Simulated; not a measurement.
# CaO: band edges and thermopower

Lime (CaO), cubic, space group Fm3̄m (No. 225); a = 4.813 Å. Bands from Quantum ESPRESSO (PBE, 20 × 20 × 20 k-points) were interpolated to a fine mesh. Transport follows from them with one relaxation time τ for all states and with bands that stay as they are when carriers are added.

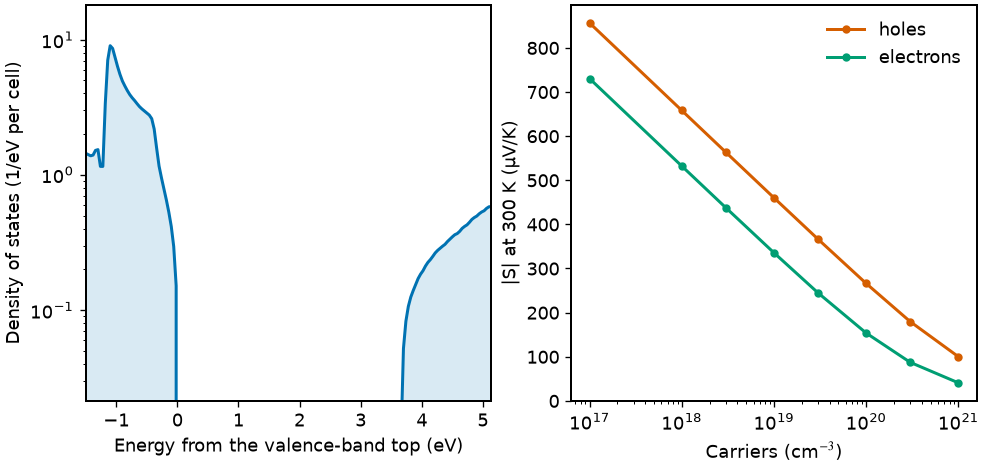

The computed gap is 3.66 eV; gaps from PBE are as a rule too small. Within 0.3 eV of the edges of the gap the cell has 0.17 states below and 0.034 above, both spins counted. Where an edge holds more states, the same number of carriers leaves the Fermi level further out of the band, so |S| is larger for holes: 266 against 154 µV/K for electrons at 10²⁰ cm⁻³.

Wall times in the study that this comes from, which may hold more runs than are used here (CaO, 2 atoms), on shared hosts:

| program | run | level | k-mesh | cutoff | dense mesh | hardware | runs | wall time |
| --- | --- | --- | --- | --- | --- | --- | --- | --- |
| Quantum ESPRESSO's pw.x | SCF | PBE | 6×6×6 | 84 Ry | – | 4 MPI ranks of Arm Neoverse V1 | 7 | 3.1 to 5.9 s each |
| Quantum ESPRESSO's pw.x | SCF | PBE | 8×8×8 | 84 Ry | – | 4 MPI ranks of Arm Neoverse V1 | 1 | 6.5 s |
| Quantum ESPRESSO's pw.x | states at fixed density | PBE | 24×24×24 | 84 Ry | 24×24×24 | 4 MPI ranks of Arm Neoverse V1 | 1 | 45 s |
| Quantum ESPRESSO's pw.x | bands at fixed density | PBE | – | 84 Ry | – | 4 MPI ranks of Arm Neoverse V1 | 7 | 1.2 to 19 s each |
| Quantum ESPRESSO's ph.x | phonons by linear response | PBE | 8×8×8 | 84 Ry | – | 4 MPI ranks of Arm Neoverse V1 | 1 | 82 s |
| Quantum ESPRESSO's dynmat.x | zone-centre modes, IR and Raman | PBE | 8×8×8 | 84 Ry | – | 1 thread of Arm Neoverse V1 | 2 | 0.46 s each |
| Quantum ESPRESSO's pw.x | SCF | PBE, spin-orbit | 8×8×8 | 84 Ry | – | 4 MPI ranks of Arm Neoverse V1 | 1 | 24 s |
| Quantum ESPRESSO's pw.x | states at fixed density | PBE, spin-orbit | 18×18×18 | 84 Ry | 18×18×18 | 4 MPI ranks of Arm Neoverse V1 | 1 | 97 s |
| Quantum ESPRESSO's pw.x | bands at fixed density | PBE, spin-orbit | – | 84 Ry | – | 4 MPI ranks of Arm Neoverse V1 | 1 | 85 s |
| Quantum ESPRESSO's pw.x | SCF | PBE | 8×8×8 | 45 Ry | – | 4 MPI ranks of Arm Neoverse V1 | 1 | 3.4 s |
| Quantum ESPRESSO's pw.x | states at fixed density | PBE | 20×20×20 | 45 Ry | 20×20×20 | 4 MPI ranks of Arm Neoverse V1 | 1 | 8.1 s |
| Quantum ESPRESSO's pw.x | bands at fixed density | PBE | – | 45 Ry | – | 4 MPI ranks of Arm Neoverse V1 | 1 | 4.4 s |

Each time is that of one step. Some steps read the files of earlier runs, which need not all be listed here.

[This study's Quantum ESPRESSO runs used version 7.5.]
